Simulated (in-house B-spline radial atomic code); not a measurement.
# Au⁵⁸⁺: excited configurations

How much energy does it take to promote electrons of Au⁵⁸⁺ to other shells? Each configuration is solved by itself and compared with the reference.

Method: Dirac-Hartree-Fock, average of configuration, Fermi nucleus, basis-set limit. Code: in-house B-spline radial atomic code version 1.

### 1 Starting point

```
element       : gold (Z = 79)
charge        : +58
electrons     : 21
configuration : [Ar] 3d3
Hamiltonian   : Dirac-Coulomb
nucleus       : Fermi, rms radius 5.437 fm
```

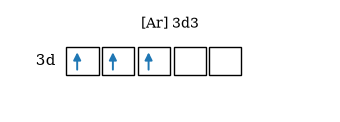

Outer shells as boxes.

The boxes draw the filling by Hund's rule, which heavy ions in jj coupling don't follow; these runs average over all states of the configuration.

The run's settings:

```ini
Z = 79
electrons = 21.0
configuration = [Ar] 3d3
hamiltonian = dirac
method = hf
spin_polarised = False
nucleus = fermi
rms_radius = 5.4371
mass_number = 197
atomic_mass = 196.966570103
speed_of_light = 137.035999084
```

From the earlier run of the reference: total energy -15692.710877 hartree. Levels, eight at most:

```
orbital  occupation  energy (eV)  <r> (bohr)
  2s1/2           2     -18498.3     0.06992
  2p1/2           2     -17905.5     0.05760
  2p3/2           4     -16042.4     0.06590
  3s1/2           2     -7037.56      0.1739
  3p1/2           2     -6789.22      0.1639
  3p3/2           4     -6320.69      0.1769
  3d3/2         1.2     -6005.56      0.1519
  3d5/2         1.8     -5901.41      0.1559
```

### 2 Run with [Ne] 3s2 3p5 3d3 7s1

The settings differ from step 1 so:

```diff
@@ -2,3 +2,3 @@
 electrons = 21.0
-configuration = [Ar] 3d3
+configuration = [Ne] 3s2 3p5 3d3 7s1
 hamiltonian = dirac
```

From the run's result record (rounded, not every field):

```text
{
  "status": "converged",
  "iterations": 7,
  "energy [hartree]": {"total": -15494.556305, "kinetic": 18203.85565, "nuclear": -35389.0046628, "coulomb": 1884.35533968, "exact_exchange": -193.76263193},
  "breit [hartree]": {"gaunt": 20.99478, "retardation": -2.057585, "frequency_dependence": -0.4412096},
  "qed [hartree]": {"self_energy": 17.95565, "uehling": -3.651981, "wichmann_kroll": 0.1595515},
  "recoil [hartree]": 0.02968476,
  "total_with_corrections [hartree]": -15461.5674152,
  "orbitals [hartree, bohr; first row names the columns]": [
    ["name", "occ", "eps", "<r>"],
    ["1s1/2", 2.0, -3144.3619, 0.016863],
    ["2s1/2", 2.0, -684.98818, 0.069859],
    ["2p1/2", 2.0, -663.34253, 0.057594],
    ["2p3/2", 4.0, -594.73892, 0.065898],
    ["3s1/2", 2.0, -262.00933, 0.17335],
    ["3p1/2", 1.6667, -253.3452, 0.16313],
    ["3p3/2", 3.3333, -235.98951, 0.17599],
    ["3d3/2", 1.2, -224.62826, 0.15107],
    ["3d5/2", 1.8, -220.76281, 0.15501],
    ["7s1/2", 1.0, -39.803397, 1.1116]
  ],
  "sum_r [bohr^k]": {"-1": 448.0074, "1": 3.329343, "2": 1.742506},
  "energy_minus_base [hartree]": 198.154572,
  "energy_minus_base_with_corrections [hartree]": 197.828197
}
```

Wall time 0.38 s (1 thread, shared host).

energy_minus_base is the energy less that of the reference run.

### 3 Run with [Ar] 3d2 4f1

The settings differ from step 2 so:

```diff
@@ -2,3 +2,3 @@
 electrons = 21.0
-configuration = [Ne] 3s2 3p5 3d3 7s1
+configuration = [Ar] 3d2 4f1
 hamiltonian = dirac
```

Result record:

```text
{
  "status": "converged",
  "iterations": 7,
  "energy [hartree]": {"total": -15586.4104647, "kinetic": 18312.9995802, "nuclear": -35634.4105821, "coulomb": 1933.9697919, "exact_exchange": -198.969254697},
  "breit [hartree]": {"gaunt": 21.20665, "retardation": -2.0845, "frequency_dependence": -0.4540715},
  "qed [hartree]": {"self_energy": 17.97006, "uehling": -3.650584, "wichmann_kroll": 0.1595231},
  "recoil [hartree]": 0.0299603,
  "total_with_corrections [hartree]": -15553.2334331,
  "orbitals [hartree, bohr; first row names the columns]": [
    ["name", "occ", "eps", "<r>"],
    ["1s1/2", 2.0, -3141.4895, 0.016865],
    ["2s1/2", 2.0, -682.82589, 0.069868],
    ["2p1/2", 2.0, -661.14176, 0.05755],
    ["2p3/2", 4.0, -592.58521, 0.065835],
    ["3s1/2", 2.0, -260.14016, 0.17341],
    ["3p1/2", 2.0, -251.09464, 0.16328],
    ["3p3/2", 4.0, -233.73762, 0.17621],
    ["3d3/2", 0.8, -222.67807, 0.15114],
    ["3d5/2", 1.2, -218.80267, 0.15509],
    ["4f5/2", 0.42857, -112.32422, 0.28881],
    ["4f7/2", 0.57143, -111.80759, 0.29113]
  ],
  "sum_r [bohr^k]": {"-1": 451.1138, "1": 2.527294, "2": 0.4649013},
  "energy_minus_base [hartree]": 106.300413,
  "energy_minus_base_with_corrections [hartree]": 106.162179
}
```

Wall time 0.44 s (1 thread, shared host).

### 4 Run with [Ar] 3d2 7s1

The settings differ from step 3 so:

```diff
@@ -2,3 +2,3 @@
 electrons = 21.0
-configuration = [Ar] 3d2 4f1
+configuration = [Ar] 3d2 7s1
 hamiltonian = dirac
```

Result record:

```text
{
  "status": "converged",
  "iterations": 7,
  "energy [hartree]": {"total": -15514.2022291, "kinetic": 18244.2397187, "nuclear": -35443.4066971, "coulomb": 1883.28597037, "exact_exchange": -198.321221078},
  "breit [hartree]": {"gaunt": 21.21116, "retardation": -2.08342, "frequency_dependence": -0.454282},
  "qed [hartree]": {"self_energy": 17.98885, "uehling": -3.654154, "wichmann_kroll": 0.1596738},
  "recoil [hartree]": 0.02979627,
  "total_with_corrections [hartree]": -15481.0045981,
  "orbitals [hartree, bohr; first row names the columns]": [
    ["name", "occ", "eps", "<r>"],
    ["1s1/2", 2.0, -3144.0051, 0.016865],
    ["2s1/2", 2.0, -685.43025, 0.069867],
    ["2p1/2", 2.0, -663.72547, 0.057552],
    ["2p3/2", 4.0, -595.17748, 0.065836],
    ["3s1/2", 2.0, -262.57147, 0.17321],
    ["3p1/2", 2.0, -253.53918, 0.16309],
    ["3p3/2", 4.0, -236.13586, 0.17596],
    ["3d3/2", 0.8, -225.14436, 0.15091],
    ["3d5/2", 1.2, -221.25933, 0.15484],
    ["7s1/2", 1.0, -39.81449, 1.1113]
  ],
  "sum_r [bohr^k]": {"-1": 448.6961, "1": 3.34617, "2": 1.748321},
  "energy_minus_base [hartree]": 178.508648,
  "energy_minus_base_with_corrections [hartree]": 178.391014
}
```

It took 0.35 s on 1 thread, shared host.

### 5 Run with [Ne] 3s2 3p5 3d3 7f1

The settings differ from step 4 so:

```diff
@@ -2,3 +2,3 @@
 electrons = 21.0
-configuration = [Ar] 3d2 7s1
+configuration = [Ne] 3s2 3p5 3d3 7f1
 hamiltonian = dirac
```

Result record:

```text
{
  "status": "converged",
  "iterations": 7,
  "energy [hartree]": {"total": -15490.9780465, "kinetic": 18196.7575796, "nuclear": -35378.672995, "coulomb": 1884.6462399, "exact_exchange": -193.708871008},
  "breit [hartree]": {"gaunt": 20.97851, "retardation": -2.055556, "frequency_dependence": -0.4414017},
  "qed [hartree]": {"self_energy": 17.93889, "uehling": -3.648712, "wichmann_kroll": 0.1594139},
  "recoil [hartree]": 0.02967655,
  "total_with_corrections [hartree]": -15458.0172274,
  "orbitals [hartree, bohr; first row names the columns]": [
    ["name", "occ", "eps", "<r>"],
    ["1s1/2", 2.0, -3144.4076, 0.016863],
    ["2s1/2", 2.0, -684.96683, 0.069859],
    ["2p1/2", 2.0, -663.33907, 0.057591],
    ["2p3/2", 4.0, -594.72822, 0.065896],
    ["3s1/2", 2.0, -261.96792, 0.17336],
    ["3p1/2", 1.6667, -253.31199, 0.16313],
    ["3p3/2", 3.3333, -235.9569, 0.17599],
    ["3d3/2", 1.2, -224.5962, 0.15107],
    ["3d5/2", 1.8, -220.73041, 0.15501],
    ["7f5/2", 0.42857, -36.283446, 1.1163],
    ["7f7/2", 0.57143, -36.181432, 1.1199]
  ],
  "sum_r [bohr^k]": {"-1": 447.8766, "1": 3.336142, "2": 1.777669},
  "energy_minus_base [hartree]": 201.732831,
  "energy_minus_base_with_corrections [hartree]": 201.378385
}
```

Run time: 0.5 s. Hardware: 1 thread, shared host.

### 6 Run with [Ar] 3d2 6f1

The settings differ from step 5 so:

```diff
@@ -2,3 +2,3 @@
 electrons = 21.0
-configuration = [Ne] 3s2 3p5 3d3 7f1
+configuration = [Ar] 3d2 6f1
 hamiltonian = dirac
```

Result record:

```text
{
  "status": "converged",
  "iterations": 7,
  "energy [hartree]": {"total": -15523.8377744, "kinetic": 18250.4452462, "nuclear": -35468.2996654, "coulomb": 1892.33967603, "exact_exchange": -198.323031311},
  "breit [hartree]": {"gaunt": 21.19575, "retardation": -2.081639, "frequency_dependence": -0.4544152},
  "qed [hartree]": {"self_energy": 17.97186, "uehling": -3.650849, "wichmann_kroll": 0.1595348},
  "recoil [hartree]": 0.02982574,
  "total_with_corrections [hartree]": -15490.6676999,
  "orbitals [hartree, bohr; first row names the columns]": [
    ["name", "occ", "eps", "<r>"],
    ["1s1/2", 2.0, -3143.6035, 0.016865],
    ["2s1/2", 2.0, -684.96007, 0.069867],
    ["2p1/2", 2.0, -663.27308, 0.05755],
    ["2p3/2", 4.0, -594.71803, 0.065834],
    ["3s1/2", 2.0, -262.10898, 0.17324],
    ["3p1/2", 2.0, -253.08189, 0.16311],
    ["3p3/2", 4.0, -235.68407, 0.17598],
    ["3d3/2", 0.8, -224.68426, 0.15093],
    ["3d5/2", 1.2, -220.80011, 0.15486],
    ["6f5/2", 0.42857, -49.543039, 0.78978],
    ["6f7/2", 0.57143, -49.380623, 0.79295]
  ],
  "sum_r [bohr^k]": {"-1": 449.0111, "1": 3.026701, "2": 1.08125},
  "energy_minus_base [hartree]": 168.873103,
  "energy_minus_base_with_corrections [hartree]": 168.727913
}
```

Wall time 0.45 s (1 thread, shared host).

### 7 All configurations in order

| net move | configuration | energy above the reference (eV) | with Breit, QED, recoil (eV) | largest <r> (bohr) |
| --- | --- | --- | --- | --- |
| 3d → 4f | [Ar] 3d2 4f1 | 2892.58 | 2888.82 | 0.291 |
| 3d → 6f | [Ar] 3d2 6f1 | 4595.27 | 4591.32 | 0.793 |
| 3d → 7s | [Ar] 3d2 7s1 | 4857.47 | 4854.27 | 1.11 |
| 3p → 7s | [Ne] 3s2 3p5 3d3 7s1 | 5392.06 | 5383.18 | 1.11 |
| 3p → 7f | [Ne] 3s2 3p5 3d3 7f1 | 5489.43 | 5479.79 | 1.12 |

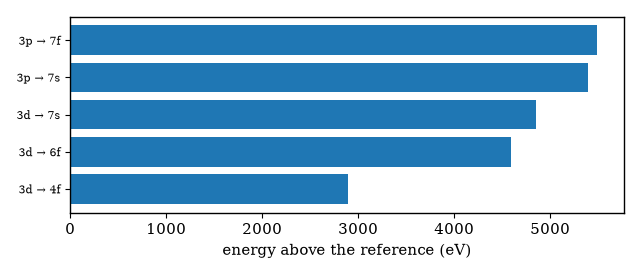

The configurations in order of energy, labelled by the net move of electrons.

Quantum defects of the promoted electron, δ = n − ζ/√(−2ε) with ζ = 59 and ε its orbital energy in hartree:

| promotion | δ |
| --- | --- |
| 3d → 4f | 0.058 |
| 3d → 6f | 0.067 |
| 3d → 7s | 0.388 |
| 3p → 7s | 0.387 |
| 3p → 7f | 0.068 |

What this shows: The energies run from 2892.58 eV (3d → 4f) to 5489.43 eV (3p → 7f). Of those tabulated, the defect is largest for 7s (0.39) and least for 4f (0.06); at this charge much of the defect is relativistic. These are averages over configurations, without correlation, not spectroscopic levels.
